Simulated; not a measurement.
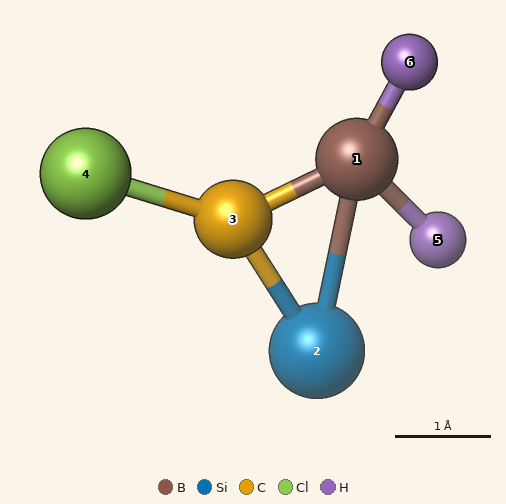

The structure as given in the input (ball-and-stick view, seen at a tilt; atoms are numbered from 1 in the order of the input). Bond lengths as drawn: B–C 1.45 Å, B–H 1.19 to 1.29 Å, B–Si 2.15 Å, C–Cl 1.69 Å and C–Si 1.76 Å.

# Run report: CH$_{2}$BClSi, single-point calculation

The run: single-point calculation of CH$_{2}$BClSi. Method and program: RHF-CCSD(T), frozen core/def2-TZVPP.

The geometry is a minimum found at another level. The geometry comes from this level: PBE0-D4/def2-TZVP.

## Log
```
Functional definition: HF
  name "HF"
  cite "Fock, Z. Phys. 61, 126 (1930) doi:10.1007/BF01340294"
  parent pbe
  exchange = exact_x
  correlation = 0
1036 factors; integrals over basis functions are off by at most 1.1e-3 eV
mean field evaluation 1: about -22096.2337 eV, gradient 2.6e1 eV
mean field evaluation 2: about -22096.4999 eV, gradient 2.6e1 eV
mean field evaluation 4: about -22098.7365 eV, gradient 4.5e0 eV
mean field evaluation 8: about -22098.8138 eV, gradient 3.0e-1 eV
mean field evaluation 16: about -22098.8145 eV, gradient 1.8e-6 eV
mean field -22098.81449419 eV, -812.1164535469 hartree, gradient 1.8e-6 eV, S^2 0.000000; 0 other end points of the search recorded, 0 dependent functions left out
12 core orbitals not correlated: weight in the atoms' cores, before any rotation towards them, 1.000 or more for the frozen orbitals, at most 0.000 for the correlated occupied ones
reference -22098.81449419 eV, -812.1164535469 hartree; 10, 10 occupied and 152, 152 virtual orbitals, 1036 factors
second order -15.01313206 eV of doubles, -0.00000000 eV of singles
cycle   1  -15.46763577 eV  change   -4.5e-1 eV  update   1.0e-1
cycle   2  -15.92435590 eV  change   -4.6e-1 eV  update   3.1e-2
cycle   3  -16.00680778 eV  change   -8.2e-2 eV  update   1.5e-2
cycle   4  -15.99769551 eV  change    9.1e-3 eV  update   4.0e-3
cycle   5  -15.99689774 eV  change    8.0e-4 eV  update   2.1e-3
cycle   6  -15.99694629 eV  change   -4.9e-5 eV  update   7.7e-4
cycle   7  -15.99677597 eV  change    1.7e-4 eV  update   3.0e-4
cycle   8  -15.99685492 eV  change   -7.9e-5 eV  update   1.2e-4
cycle   9  -15.99687773 eV  change   -2.3e-5 eV  update   4.4e-5
cycle  10  -15.99685639 eV  change    2.1e-5 eV  update   1.8e-5
```

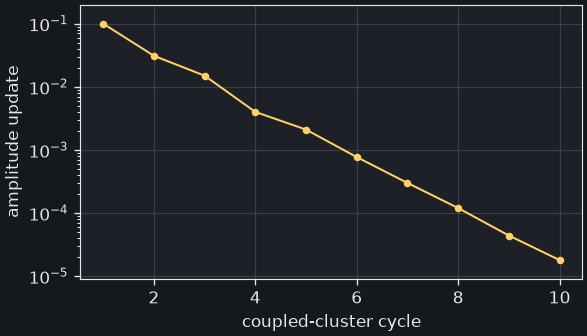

Convergence of the coupled-cluster equations: amplitude update against the coupled-cluster cycle. The residual falls at every step.

```
perturbative correction -0.85193186 eV, -0.0313079183 hartree
Total energy: -22115.66328243 eV, -812.7356350945 hartree
```

This output came from the following input.

## The input
```yaml
crystal:
  periodic: [false, false, false]
  atoms:
    - {symbol: B, position_ang: [-0.017497, 0.687031, -0.020225]}
    - {symbol: Si, position_ang: [-1.153119, -0.966801, 0.743834]}
    - {symbol: C, position_ang: [0.334126, -0.710074, -0.170900]}
    - {symbol: Cl, position_ang: [1.600486, -1.556664, -0.901682]}
    - {symbol: H, position_ang: [-1.116382, 0.764636, 0.643426]}
    - {symbol: H, position_ang: [0.352396, 1.781872, -0.294462]}
basis:
  gaussian: {orbitals: def2-TZVPP}
correlation: {method: ccsd_t}
```

Launched with:
```bash
dft run in.yaml --threads 2 --pin off --events-out ev --progress --plain --max-ram 4352MiB
```

## Key numbers

```csv
quantity,value
outcome,converged
total energy,−22115.6633 eV
mean-field energy,−22098.8145 eV
CCSD correlation,−15.9969 eV
(T) correction,−0.8519 eV
T1 diagnostic,0.014
SCF solution under orbital rotations,stable
hardware,"2 threads of Intel Xeon @ 2.50GHz, 31 GiB of memory available, shared host"
wall time,36 s (CPU time 69 s)
peak memory,1.4 GiB
```
